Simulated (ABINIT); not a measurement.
# A GW chain in ABINIT: Mg2Ge (Fm-3m), part 3 of 3

How does a plane-wave GW calculation on Mg2Ge (Fm-3m) run from the first input to the gap?

ABINIT 10.8.3; PBE and many-body steps on it, plane waves. Known limits of the many-body steps: not at the basis limit; mesh may overstate the screening; no spin-orbit coupling; coarse k mesh.

So far. Step 4 (Empty states on the mesh, 4×4×4 mesh, 75 bands): On this mesh the gap is 0.135 eV. Step 5 (Screening, 4×4×4 mesh, 69 bands, screening to 108.8 eV): Local fields lower ε∞ by 11 %.

The database entry behind the starting cell differs from later determinations by our own check (0.1 to 0.3 % short, probably kX units), so it need not match the best structure at ambient conditions.

### 6. Self-energy, 4×4×4 mesh, 69 bands, screening to 108.8 eV

The self-energy is evaluated for the states that the input lists, and the levels follow from it, in one-shot runs by the linearised quasiparticle equation.

This step: G0W0 on PBE, plane waves, norm-conserving pseudopotentials.

run.abi reads:

```
acell 3*1.0 Angstrom
rprim 
  0.000000000000 3.189000000000 3.189000000000
  3.189000000000 0.000000000000 3.189000000000
  3.189000000000 3.189000000000 -0.000000000000
ntypat 2
znucl 12 32
natom 3
typat 1 1 2
xred 
  0.250000000000 0.250000000000 0.250000000000
  0.750000000000 0.750000000000 0.750000000000
  0.000000000000 0.000000000000 0.000000000000
pp_dirpath "pseudos"
pseudos "Mg.upf, Ge.upf"
ecut 56
ngkpt 4 4 4
nshiftk 1
shiftk 0 0 0
kptopt 1
chksymbreak 0
istwfk *1
occopt 1
irdwfk 1
optdriver 4
nband 69
gwcalctyp 0
ecutsigx 56
symsigma 1
nkptgw 2
kptgw 
  0.0000000000 0.0000000000 0.0000000000
  0.5000000000 0.5000000000 0.0000000000
bdgw 
  19 25
  20 23
ecuteps 4
irdscr 1
ppmodel 1
indata_prefix "in"
outdata_prefix "out"
tmpdata_prefix "tmp"
```

Launch:

```
OMP_NUM_THREADS=1 mpirun -n 4 abinit run.abi > log
```

Numbers of over 12 decimals in the logs are rounded to 6 here.

Output:

```text
.Version 10.8.3 of ABINIT. v10.8.2 released Aug 2026.

 Symmetries : space group Fm -3 m (#225); Bravais cF (face-center cubic)
[... echo of the input left out ...]
== DATASET  1 ==================================================================
-   mpi_nproc: 4, omp_nthreads: 1 (-1 if OMP is not activated)

--- !DatasetInfo
iteration_state: {dtset: 1, }
dimensions: {natom: 3, nkpt: 8, mband: 69, nsppol: 1, nspinor: 1, nspden: 1, mpw: 8801, }
cutoff_energies: {ecut:  56.0, pawecutdg:  -1.0, }
electrons: {nelect:   4.20000000E+01, charge:   0.00000000E+00, occopt:   1.00000000E+00, tsmear:   1.00000000E-02, }

 SIGMA: Calculation of the GW corrections

 Based on a program developped by R.W. Godby, V. Olevano, G. Onida, and L. Reining.
 Incorporated in ABINIT by V. Olevano, G.-M. Rignanese, and M. Torrent.
.Using double precision arithmetic ; gwpc =  8

[... cell and pseudopotentials left out ...]
--------------------------------------------------------------------------------

 ==== K-mesh for the wavefunctions ====
 Number of points in the irreducible wedge :     8
[... list of points left out ...]
 Together with 48 symmetry operations and time-reversal symmetry
 yields    64 points in the full Brillouin Zone.

 ==== Q-mesh for screening function ====
 Number of points in the irreducible wedge :     8
[... list of points left out ...]
 Together with 48 symmetry operations and time-reversal symmetry
 yields    64 points in the full Brillouin Zone.

 vcoul_init : cutoff-mode = AUXILIARY_FUNCTION
 q-points for optical limit:   1
     1)      0.000010    0.000020    0.000030
 setmesh: FFT mesh size selected  =    60x   60x   60
          total number of points  =       216000

 Number of electrons calculated from density =   42.0000; Expected =   42.0000
 average of density, n =  0.095953
 r_s =    1.3550
 omega_plasma =   29.8803 [eV]

 === KS Band Gaps ===
  >>>> For spin  1
   Minimum direct gap =   1.0453 [eV], located at k-point      :   0.0000  0.0000  0.0000
   Fundamental gap    =   0.1347 [eV], Top of valence bands at :   0.0000  0.0000  0.0000
                                       Bottom of conduction at :   0.5000  0.5000  0.0000
 SIGMA fundamental parameters:
 PLASMON POLE MODEL  1
 number of plane-waves for SigmaX                 8801
 number of plane-waves for SigmaC and W            169
 number of plane-waves for wavefunctions          8801
 number of bands                                    69
 number of independent spin polarizations            1
 number of spinorial components                      1
 number of k-points in IBZ                           8
 number of q-points in IBZ                           8
 number of symmetry operations                      48
 number of k-points in BZ                           64
 number of q-points in BZ                           64
 number of frequencies for dSigma/dE                 9
 frequency step for dSigma/dE [eV]                0.25
 number of omega for Sigma on real axis              0
 max omega for Sigma on real axis  [eV]           0.00
 zcut for avoiding poles [eV]                     0.10

 EPSILON^-1 parameters (SCR file):
 dimension of the eps^-1 matrix on file            169
 dimension of the eps^-1 matrix used               169
 number of plane-waves for wavefunctions          8801
 number of bands                                    69
 number of q-points in IBZ                           8
 number of frequencies                               2
 number of real frequencies                          1
 number of imag frequencies                          1

 matrix elements of self-energy operator (all in [eV])

 Perturbative Calculation

--- !SelfEnergy_ee
iteration_state: {dtset: 1, }
kpoint     : [   0.000,    0.000,    0.000, ]
spin       : 1
KS_gap     :    1.045
QP_gap     :    1.569
Delta_QP_KS:    0.524
data: !SigmaeeData |
     Band     E0 <VxcDFT>   SigX SigC(E0)      Z dSigC/dE  Sig(E)    E-E0       E
       19   4.964 -11.379 -12.605   1.033   0.775  -0.290 -11.528  -0.149   4.815
       20   4.964 -11.379 -12.605   1.033   0.775  -0.290 -11.528  -0.149   4.815
       21   4.964 -11.379 -12.605   1.033   0.775  -0.290 -11.528  -0.149   4.815
       22   6.009 -11.247  -7.331  -3.438   0.783  -0.278 -10.872   0.375   6.384
       23   7.774  -9.833  -5.688  -3.772   0.772  -0.295  -9.544   0.289   8.063
       24   7.774  -9.833  -5.688  -3.772   0.772  -0.295  -9.544   0.289   8.063
       25   7.774  -9.833  -5.688  -3.772   0.772  -0.295  -9.544   0.289   8.063

--- !SelfEnergy_ee
iteration_state: {dtset: 1, }
kpoint     : [   0.500,    0.500,    0.000, ]
spin       : 1
KS_gap     :    2.156
QP_gap     :    2.481
Delta_QP_KS:    0.325
data: !SigmaeeData |
     Band     E0 <VxcDFT>   SigX SigC(E0)      Z dSigC/dE  Sig(E)    E-E0       E
       20   2.942 -10.548 -12.606   1.659   0.763  -0.311 -10.852  -0.304   2.639
       21   2.942 -10.548 -12.606   1.659   0.763  -0.311 -10.852  -0.304   2.639
       22   5.099  -8.133  -4.808  -3.299   0.788  -0.270  -8.112   0.021   5.120
       23   5.507  -9.743  -6.202  -3.317   0.782  -0.279  -9.567   0.175   5.683

== END DATASET(S) ==============================================================
================================================================================

 -outvars: echo values of variables after computation  --------
           etotal      0.0000000000E+00
            nband          69
             nkpt           8
          spgroup         225
 [... the other variables as echoed above ...]

 Calculation completed.
```

Wall time 10 s (4 MPI ranks of Arm Neoverse V1, shared host); peak memory 1.4 GiB; 40 s of CPU time.

Numbers from this step:

* G0W0 gap on the points computed: 0.3050 eV
* starting gap on the mesh: 0.1350 eV
* k of the valence top: 0, 0, 0
* k of the conduction bottom: 0.5, 0.5, 0
* Z at the valence top: 0.775
* Z at the conduction bottom: 0.788
* least direct G0W0 gap on the computed points: 1.569 eV

The gap on the mesh goes from 0.13 eV to 0.30 eV, a correction of +0.17 eV.

Limits: finite bands, cutoff and mesh; no spin-orbit coupling; coarse k mesh. v1 is the top filled band, c1 the lowest empty one. The levels before and after the correction (eV, zero at the valence-band top of each column):

```csv
,conduction bottom,valence top
Kohn-Sham,0.13,0.00
G0W0,0.30,0.00
```

```csv
,level,energy (eV)
Kohn-Sham,Γ v3-v1,0.000
Kohn-Sham,Γ c1,1.045
Kohn-Sham,Γ c2-c4,2.811
Kohn-Sham,(0.5 0.5 0) v2-v1,-2.022
Kohn-Sham,(0.5 0.5 0) c1,0.135
Kohn-Sham,(0.5 0.5 0) c2,0.543
G0W0,Γ v3-v1,0.000
G0W0,Γ c1,1.569
G0W0,Γ c2-c4,3.248
G0W0,(0.5 0.5 0) v2-v1,-2.176
G0W0,(0.5 0.5 0) c1,0.305
G0W0,(0.5 0.5 0) c2,0.868
```

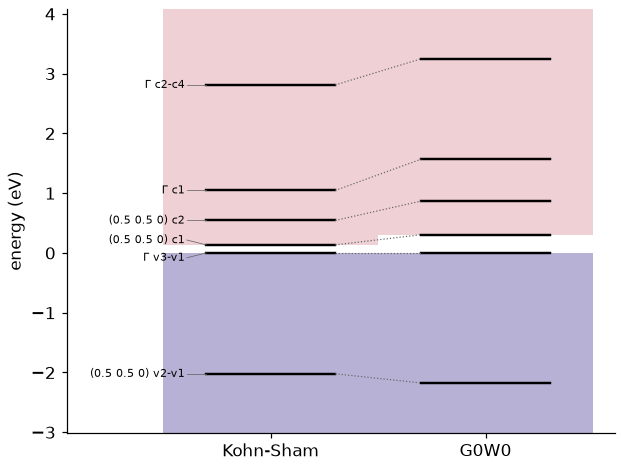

Levels before and after the correction. Shaded: valence and conduction bands.

### 7. Where the time went

Times are wall times on 4 MPI ranks of Arm Neoverse V1, shared host, good to a factor of about two.

```csv
step,time,share,memory (GiB)
ground state,44 s,21 %,0.49
bands along the symmetry lines,58 s,28 %,0.51
empty states on the mesh,34 s,17 %,0.42
screening,60 s,29 %,1.8
self-energy,10 s,5 %,1.4
```

### 8. Outcome

```yaml
pbe_gap: 0.13 eV, indirect
g0w0_gap_on_the_mesh: 0.30 eV
gw_settings: 4×4×4 mesh, 69 bands, screening to 108.8 eV, Godby-Needs plasmon pole
known_limits: not at the basis limit; mesh may overstate the screening; no spin-orbit coupling; coarse k mesh
```

In words: G0W0 moves the gap on the mesh from 0.13 eV to 0.30 eV (+0.17 eV), with Z of 0.78 and 0.79 at the edges. Local fields lower the RPA ε∞ on this mesh from 41.95 to 37.22. Only 2 of the mesh's irreducible points were corrected, so a valley elsewhere could overtake. Bands and cutoff are finite, so the gap is not at the basis limit. The miss can reach some tenths of an eV and take either sign; the mesh is an error of its own. In the G0W0 run levels were corrected at 2 k points alone, so a gap called «on the mesh» is the least over those, and an edge elsewhere would be missed. The 4×4×4 mesh is coarse for this cell, which bears on the long-range parts of exchange and screening. The RPA ε∞ on this mesh reaches over 25; with a narrow direct gap a coarse mesh can overstate it, and the correction is then too small. The many-body steps are scalar-relativistic: spin-orbit coupling is not in them.

[Paths, hosts, dates, memory and timing lines, banners, echoed tables and standing remarks are left out of the program output.]

[Logs are printed without paths, hosts, clocks, repeated set-up lines and the standing remarks that a program may print on its own settings, such as how far it seeks lower states.]

[Runs of the session that timed out or met a known fault of the program may be left out.]

[Hosts, paths, dates, database ids (printed as entryN), source tags and the programs' standing remarks are cut or masked in the printed files.]

[G0W0 gaps are taken among the corrected bands and points alone; a level outside them can change the order at an edge.]

[Where the unnamed code stands beside ABINIT at settings called matched, ABINIT's density can come from a denser mesh and the files from another edition; pairs whose starting gaps differed by over 0.03 eV were left out, so agreement reads better than it is.]
